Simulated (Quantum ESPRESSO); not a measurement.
## CdS (Hawleyite): Raman and infrared activity

Aim: Raman and infrared lines of CdS (Hawleyite).

Program: Quantum ESPRESSO 8.0 development, patched. Level of theory: DFT LDA, scalar-relativistic, plane waves, PseudoDojo norm-conserving pseudopotentials. Results are calculated unless marked as measured.

### 1. Starting point

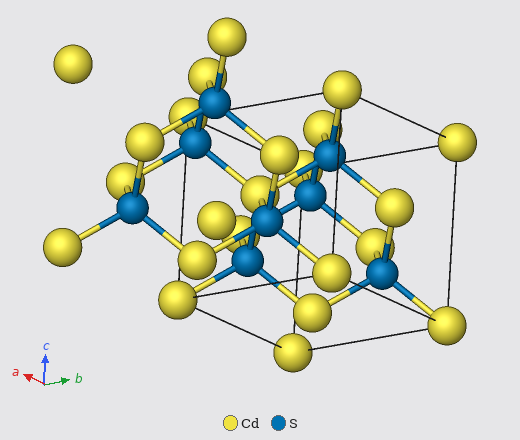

The starting structure, seen from a free direction (cadmium yellow, sulfur blue). 2×1×1 cells are drawn. This picture shows the conventional cell, with its axes. Bonds to atoms that aren't drawn are left out. Some periodic images of atoms are drawn too.

### 2. A first look

A cheap run with smearing and empty bands tells whether the crystal has a gap, which decides between fixed occupations and smearing later on.

The input, probe.in:

```
&control
   calculation = 'scf'
   prefix = 'x'
   outdir = './tmp'
   pseudo_dir = './pseudo'
   tprnfor = .true.
   tstress = .true.
   verbosity = 'high'
/
&system
   ibrav = 2
   celldm(1) = 11.02277248
   nat = 2
   ntyp = 2
   ecutwfc = 102.0
   occupations = 'smearing'
   smearing = 'gaussian'
   degauss = 0.01
/
&electrons
   conv_thr = 1.0d-07
   mixing_beta = 0.7
   electron_maxstep = 100
/
ATOMIC_SPECIES
 Cd    112.4140  Cd.upf
 S      32.0600  S.upf
ATOMIC_POSITIONS crystal
 Cd     0.000000000   0.000000000   0.000000000
 S      0.250000000   0.250000000   0.250000000
K_POINTS automatic
 6 6 6 0 0 0
```

Run with:

```bash
OMP_NUM_THREADS=1 mpirun -n 4 pw.x -nk 4 -in probe.in > probe.out
```

The log of the run:

```text
[banners, grids, parts of the stress and lines that vanish by symmetry left out]
Program PWSCF v.8.0dev
     In Cd.upf r*V + 2Z of the local potential adds  1.5E-02 Ry bohr^3 between 6 and 10 bohr.
     Times the mean valence density, that enters the energy per atom
[...]
kinetic-energy cutoff     =     102.0000  Ry
     charge density cutoff     =     408.0000  Ry
     scf convergence threshold =      1.0E-07
[...]
Exchange-correlation= SLA-PW-NOGX-NOGC
                           (   1   4   0   0   0   0   0)
[...]
24 Sym. Ops. (no inversion) found
[...]
(     0          1          0      )
                  (     0          0          1      )
[...]
(  0.0000000  1.0000000  0.0000000 )
                  (  0.0000000  0.0000000  1.0000000 )
[...]
(     1          0         -1      )
[...]
(  0.0000000  1.0000000  0.0000000 )
[...]
(    -1          0          1      )
                  (    -1          0          0      )
[...]
(  0.0000000  0.0000000  1.0000000 )
                  (  0.0000000 -1.0000000  0.0000000 )
[...]
number of k points=    16  Gaussian smearing, width (Ry)=  0.0100
[...]
End of self-consistent calculation
[...]
the Fermi energy is     7.1471 ev
!    total energy              =    -372.77644532 Ry
[...]
convergence has been achieved in   7 iterations
[...]
atom    1 type  1   force =     0.00000000    0.00000000    0.00000000
     atom    2 type  2   force =     0.00000000    0.00000000   -0.00000000
[...]
Total force =     0.000000     Total SCF correction =     0.000000
[...]
total   stress  (Ry/bohr**3)                   (kbar)     P=      -24.20
[...]
XML data file, charge density, pseudopotentials, collected wavefunctions

   JOB DONE.
```

Wall time 8.6 s (4 MPI ranks of Intel Xeon at 2.70GHz, shared host); 33 s of CPU time.

Numbers from this step:

| Quantity | Value |
| --- | --- |
| volume per atom | 24.81 Å³ |
| pressure | -2.42 GPa |
| gap on the k-mesh | 0.8604 eV |

A gap of 0.86 eV opens on this mesh, so the crystal is taken as an insulator; the start stands at -2.4 GPa.

### 3. Relaxation

The relaxation runs at a cutoff a fifth above that of the response, since stress converges more slowly with the basis than frequencies do. Forces and stress are brought to rest with tight thresholds.

The input, relax.in:

```
&control
   calculation = 'vc-relax'
   prefix = 'x'
   outdir = './tmp'
   pseudo_dir = './pseudo'
   tprnfor = .true.
   tstress = .true.
   forc_conv_thr = 2.0d-05
   etot_conv_thr = 1.0d-07
   nstep = 40
/
&system
   ibrav = 2
   celldm(1) = 11.02277248
   nat = 2
   ntyp = 2
   ecutwfc = 122
   occupations = 'fixed'
   nbnd = 15
/
&electrons
   conv_thr = 1.0d-11
   mixing_beta = 0.7
   electron_maxstep = 100
/
&ions
/
&cell
   press_conv_thr = 0.2
/
ATOMIC_SPECIES
 Cd    112.4140  Cd.upf
 S      32.0600  S.upf
ATOMIC_POSITIONS crystal
 Cd     0.000000000   0.000000000   0.000000000
 S      0.250000000   0.250000000   0.250000000
K_POINTS automatic
 8 8 8 0 0 0
```

Run with:

```bash
OMP_NUM_THREADS=1 mpirun -n 4 pw.x -nk 4 -in relax.in > relax.out
```

The log of the run:

```text
[banners, grids, parts of the stress and lines that vanish by symmetry left out]
[banner, memory and clock lines left out]
Program PWSCF v.8.0dev

[...]
kinetic-energy cutoff     =     122.0000  Ry
     charge density cutoff     =     488.0000  Ry
     scf convergence threshold =      1.0E-11
[...]
energy convergence thresh.=      1.0E-07
     force convergence thresh. =      2.0E-05
     press convergence thresh. =      2.0E-01
     Exchange-correlation= SLA-PW-NOGX-NOGC
                           (   1   4   0   0   0   0   0)
[...]
24 Sym. Ops. (no inversion) found
[...]
number of k points=    29
[...]
End of self-consistent calculation
[...]
highest occupied, lowest unoccupied level (ev):     6.7030    7.5651
!    total energy              =    -372.77671893 Ry
[...]
convergence has been achieved in  10 iterations
[...]
atom    1 type  1   force =    -0.00000000   -0.00000000   -0.00000000
     atom    2 type  2   force =     0.00000000    0.00000000    0.00000000
     Total force =     0.000000     Total SCF correction =     0.000000
[...]
total   stress  (Ry/bohr**3)                   (kbar)     P=      -23.63
[...]
number of bfgs steps    =   0
[...]
CELL_PARAMETERS (alat= 11.02277248)
[...]
ATOMIC_POSITIONS (crystal)
Cd               0.0000000000       -0.0000000000        0.0000000000
S                0.2500000000        0.2500000000        0.2500000000
[...]
New effective cutoffs (rho, wfc):  490.99  122.97
[...]
End of self-consistent calculation
[...]
highest occupied, lowest unoccupied level (ev):     6.8766    7.7643
!    total energy              =    -372.77726921 Ry
[...]
convergence has been achieved in   7 iterations
[...]
atom    1 type  1   force =     0.00000000    0.00000000    0.00000000
     atom    2 type  2   force =     0.00000000    0.00000000    0.00000000
     Total force =     0.000000     Total SCF correction =     0.000000
[...]
total   stress  (Ry/bohr**3)                   (kbar)     P=      -16.57
[...]
number of bfgs steps    =   1
[...]
CELL_PARAMETERS (alat= 11.02277248)
[...]
ATOMIC_POSITIONS (crystal)
Cd               0.0000000000       -0.0000000000        0.0000000000
S                0.2500000000        0.2500000000        0.2500000000
[...]
New effective cutoffs (rho, wfc):  496.99  124.47
[...]
End of self-consistent calculation
[...]
highest occupied, lowest unoccupied level (ev):     7.1433    8.0693
!    total energy              =    -372.77771331 Ry
[...]
convergence has been achieved in   8 iterations
[...]
atom    1 type  1   force =     0.00000000    0.00000000    0.00000000
     atom    2 type  2   force =     0.00000000    0.00000000   -0.00000000
     Total force =     0.000000     Total SCF correction =     0.000000
[...]
total   stress  (Ry/bohr**3)                   (kbar)     P=       -5.13
[...]
number of bfgs steps    =   2
[...]
CELL_PARAMETERS (alat= 11.02277248)
[...]
ATOMIC_POSITIONS (crystal)
[...]
New effective cutoffs (rho, wfc):  499.66  125.14
[...]
End of self-consistent calculation
[...]
highest occupied, lowest unoccupied level (ev):     7.2632    8.2059
!    total energy              =    -372.77775681 Ry
[...]
convergence has been achieved in   8 iterations
[...]
atom    1 type  1   force =     0.00000000    0.00000000    0.00000000
     atom    2 type  2   force =     0.00000000    0.00000000    0.00000000
     Total force =     0.000000     Total SCF correction =     0.000000
[...]
total   stress  (Ry/bohr**3)                   (kbar)     P=        0.25
[...]
number of bfgs steps    =   3
[...]
CELL_PARAMETERS (alat= 11.02277248)
[...]
ATOMIC_POSITIONS (crystal)
[...]
New effective cutoffs (rho, wfc):  499.54  125.11
[...]
End of self-consistent calculation
[...]
highest occupied, lowest unoccupied level (ev):     7.2576    8.1995
!    total energy              =    -372.77775691 Ry
[...]
convergence has been achieved in   6 iterations
[...]
atom    1 type  1   force =     0.00000000   -0.00000000    0.00000000
     atom    2 type  2   force =    -0.00000000    0.00000000   -0.00000000
     Total force =     0.000000     Total SCF correction =     0.000000
[...]
total   stress  (Ry/bohr**3)                   (kbar)     P=       -0.00
[...]
number of bfgs steps    =   4
[...]
small trust_radius: resetting bfgs history
[...]
CELL_PARAMETERS (alat= 11.02277248)
[...]
ATOMIC_POSITIONS (crystal)
[...]
New effective cutoffs (rho, wfc):  499.54  125.11
[...]
End of self-consistent calculation
[...]
highest occupied, lowest unoccupied level (ev):     7.2576    8.1995
!    total energy              =    -372.77775691 Ry
[...]
convergence has been achieved in   1 iterations
[...]
atom    1 type  1   force =     0.00000000   -0.00000000    0.00000000
     atom    2 type  2   force =    -0.00000000    0.00000000   -0.00000000
     Total force =     0.000000     Total SCF correction =     0.000000
[...]
total   stress  (Ry/bohr**3)                   (kbar)     P=       -0.00
[...]
bfgs converged in   6 scf cycles and   5 bfgs steps
[...]
End of BFGS Geometry Optimization
     Final enthalpy           =    -372.7777569089 Ry
     File ./tmp/x.bfgs deleted, as requested
[...]
CELL_PARAMETERS (alat= 11.02277248)
[...]
ATOMIC_POSITIONS (crystal)
Cd               0.0000000000        0.0000000000       -0.0000000000
S                0.2500000000        0.2500000000        0.2500000000
[...]
Final scf calculation at the relaxed structure.
[...]
kinetic-energy cutoff     =     122.0000  Ry
     charge density cutoff     =     488.0000  Ry
     scf convergence threshold =      1.0E-13
[...]
press convergence thresh. =      2.0E-01
     Exchange-correlation= SLA-PW-NOGX-NOGC
                           (   1   4   0   0   0   0   0)
[...]
24 Sym. Ops. (no inversion) found
[...]
number of k points=    29
[...]
End of self-consistent calculation
[...]
highest occupied, lowest unoccupied level (ev):     7.2576    8.1995
!    total energy              =    -372.77775245 Ry
[...]
convergence has been achieved in  11 iterations
[...]
atom    1 type  1   force =    -0.00000000   -0.00000000    0.00000000
     atom    2 type  2   force =     0.00000000   -0.00000000    0.00000000
     Total force =     0.000000     Total SCF correction =     0.000000
[...]
total   stress  (Ry/bohr**3)                   (kbar)     P=       -0.01
[...]
XML data file, charge density, pseudopotentials, collected wavefunctions
```

Wall time 1.7 min (4 MPI ranks); 6.9 min of CPU time.

Step by step:

| step | energy less that of the first step (eV) | largest force (eV/Å) | pressure (GPa) | volume (Å³) |
| --- | --- | --- | --- | --- |
| 1 | 0.0000 | 0.0000 | -2.36 | 49.62 |
| 2 | -0.0075 | 0.0000 | -1.66 | 49.02 |
| 3 | -0.0135 | 0.0000 | -0.51 | 48.14 |
| 4 | -0.0141 | 0.0000 | 0.03 | 47.75 |
| 5 | -0.0141 | 0.0000 | 0.00 | 47.77 |
| 6 | -0.0141 | 0.0000 | 0.00 | 47.77 |
| 7 | -0.0141 | 0.0000 | 0.00 | 47.77 |

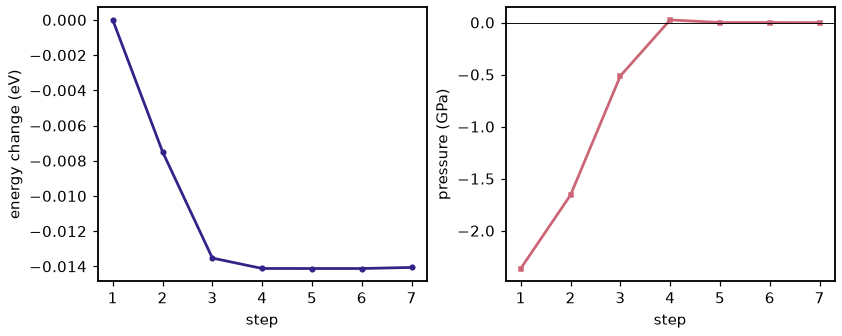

Energy and pressure along the relaxation.

```csv
"conventional cell, symmetrised",before,after,change
a (Å),5.833,5.760,-1.3 %
b (Å),5.833,5.760,-1.3 %
c (Å),5.833,5.760,-1.3 %
volume (Å³/atom),24.81,23.88,-3.7 %
```

The relaxed structure:

```cif
data_structure
_symmetry_space_group_name_H-M 'P 1'
_symmetry_Int_Tables_number 1
_cell_length_a 4.0727
_cell_length_b 4.0727
_cell_length_c 4.0727
_cell_angle_alpha 60.000
_cell_angle_beta 60.000
_cell_angle_gamma 60.000
_cell_volume 47.77
loop_
_atom_site_label
_atom_site_type_symbol
_atom_site_fract_x
_atom_site_fract_y
_atom_site_fract_z
_atom_site_occupancy
Cd1 Cd 0.00000 0.00000 0.00000 1
S2 S 0.25000 0.25000 0.25000 1
```

The last row of the table of steps is pw.x's closing run on a basis chosen anew for the final cell, so its energy can jump.

Read from the output:

```yaml
volume_per_atom: 23.88 Å³
pressure: -0.001 GPa
gap_on_the_k_mesh: 0.9419 eV
```

The volume changes by -3.7 % from the cell with which this run began.

### 4. Ground state

The response is built on this ground state, so it is converged far tighter than an energy would need. With a gap, occupations are fixed, which also allows the response to an electric field.

The input, scf.in:

```
&control
   calculation = 'scf'
   prefix = 'x'
   outdir = './tmp'
   pseudo_dir = './pseudo'
   tprnfor = .true.
   tstress = .true.
/
&system
   ibrav = 2
   celldm(1) = 10.88421517
   nat = 2
   ntyp = 2
   ecutwfc = 102.0
   occupations = 'fixed'
   nbnd = 15
/
&electrons
   conv_thr = 1.0d-12
   mixing_beta = 0.7
   electron_maxstep = 100
/
ATOMIC_SPECIES
 Cd    112.4140  Cd.upf
 S      32.0600  S.upf
ATOMIC_POSITIONS crystal
 Cd     0.000000000   0.000000000   0.000000000
 S      0.250000000   0.250000000   0.250000000
K_POINTS automatic
 8 8 8 0 0 0
```

Run with:

```bash
OMP_NUM_THREADS=1 mpirun -n 4 pw.x -nk 4 -in scf.in > scf.out
```

The log of the run:

```text
[banners, grids, parts of the stress and lines that vanish by symmetry left out]
[banner, memory and clock lines left out]
Program PWSCF v.8.0dev

[...]
kinetic-energy cutoff     =     102.0000  Ry
     charge density cutoff     =     408.0000  Ry
     scf convergence threshold =      1.0E-12
[...]
Exchange-correlation= SLA-PW-NOGX-NOGC
                           (   1   4   0   0   0   0   0)
[...]
24 Sym. Ops. (no inversion) found
[...]
number of k points=    29
[...]
End of self-consistent calculation
[...]
highest occupied, lowest unoccupied level (ev):     7.2576    8.1995
!    total energy              =    -372.77768875 Ry
[...]
convergence has been achieved in  11 iterations
[...]
atom    1 type  1   force =    -0.00000000   -0.00000000    0.00000000
     atom    2 type  2   force =    -0.00000000    0.00000000   -0.00000000
     Total force =     0.000000     Total SCF correction =     0.000000
[...]
total   stress  (Ry/bohr**3)                   (kbar)     P=       -0.46
[...]
XML data file, charge density, pseudopotentials, collected wavefunctions
```

Run time: 14 s. Hardware: 4 MPI ranks; 56 s of CPU time.

Read from the output:

| Quantity | Value |
| --- | --- |
| pressure | -0.04600 GPa |

The cell stands at -0.046 GPa, close enough for phonons.

(Continued in part 2 of 3.)

[Host names and launcher messages were left out of these logs when they were recorded.]

[Logs are printed without paths, hosts, clocks, repeated set-up lines and the standing remarks that a program may print on its own settings, such as how far it seeks lower states.]

[Hosts, paths, dates, database ids (printed as entryN), source tags and the programs' standing remarks are cut or masked in the printed files.]
